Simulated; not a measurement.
**ZnS (F-43m): birefringence under uniaxial strain**

Cubic ZnS (F-43m) is strained along the cube axis z = [001] with x and y held fixed, and the static electronic response is computed along x and z.

It takes space group F-43m (No. 216, cubic). Conventional cell: a = 5.404 Å, b = 5.404 Å, c = 5.404 Å, α = 90.00°, β = 90.00°, γ = 90.00°. Zn on site c has 4 S at 2.34 Å as nearest neighbours. Around S on site a lie 4 Zn at 2.34 Å.

Method: PBE, independent particles, k-mesh 8×8×8 with interpolation inside its cells, Gaussian parameter 0.1 eV.

Launch of the response step: `dft run input.yaml --threads 4 --pin off --max-ram 8192MiB --backend cpu --events-out ev --progress --plain --runs-dir out`. The series took 80 s in all, on 4 threads of Intel(R) Xeon(R) Processor @ 2.50GHz (Skylake/Cascade Lake) (shared host).

| strain along z (%) | ε∞ along x | ε∞ along z | ε_z − ε_x |
| --- | --- | --- | --- |
| -2.0 | 6.3318 | 6.2423 | -0.0895 |
| -1.0 | 6.3166 | 6.2719 | -0.0447 |
| +0.0 | 6.3041 | 6.3041 | +0.0000 |
| +1.0 | 6.2944 | 6.3390 | +0.0446 |
| +2.0 | ? | ? | ? |
| +3.0 | 6.2836 | 6.4173 | +0.1337 |

To first order the splitting is linear in the strain, ε_z − ε_x = −ε² (p₁₁ − p₁₂) · strain.

Working, on the rows shown:

| x = strain | y = ε_z − ε_x |
| --- | --- |
| -0.02 | -0.0895 |
| -0.01 | -0.0447 |
| 0 | 0 |
| 0.01 | 0.0446 |
| 0.03 | 0.1337 |

Means: x̄ = 0.002, ȳ = 0.00882. Σ(x − x̄)(y − ȳ) = 0.006606, Σ(x − x̄)² = 0.00148. Slope = 0.006606 / 0.00148 = 4.463; intercept = ȳ − slope · x̄ = -0.00010676. The line misses the rows shown by at most 0.00013.

**Question.** What does the fit predict for the withheld row, and how well does it do?

**Answer.** At x = 0.02 the line gives y = 0.089161. The run gave +0.0892, so the interpolation holds to the digits printed.

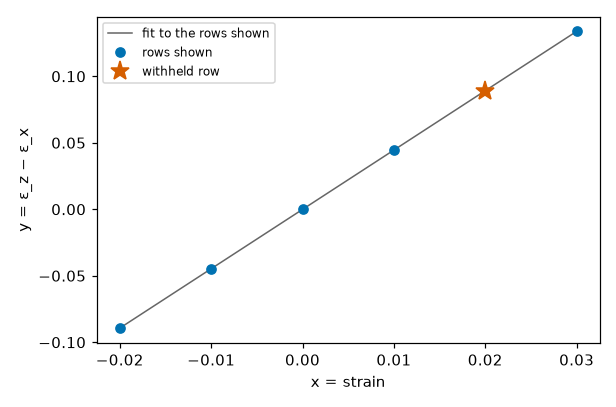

Between the rows on either side of x = 0 the slope is (0.0446 − -0.0447) / (0.01 − (-0.01)) = 4.465. So p₁₁ − p₁₂ = −4.47 / 6.30² = -0.112, and 1 % of strain gives n_z − n_x = +0.0089. These are long-wavelength values at fixed fractional positions; over small gaps they hang strongly on the gap. The cell comes from an older database entry, whose edges can be off by a per cent or so. Excitons are left out and so are local fields; PBE gaps are as a rule too small.
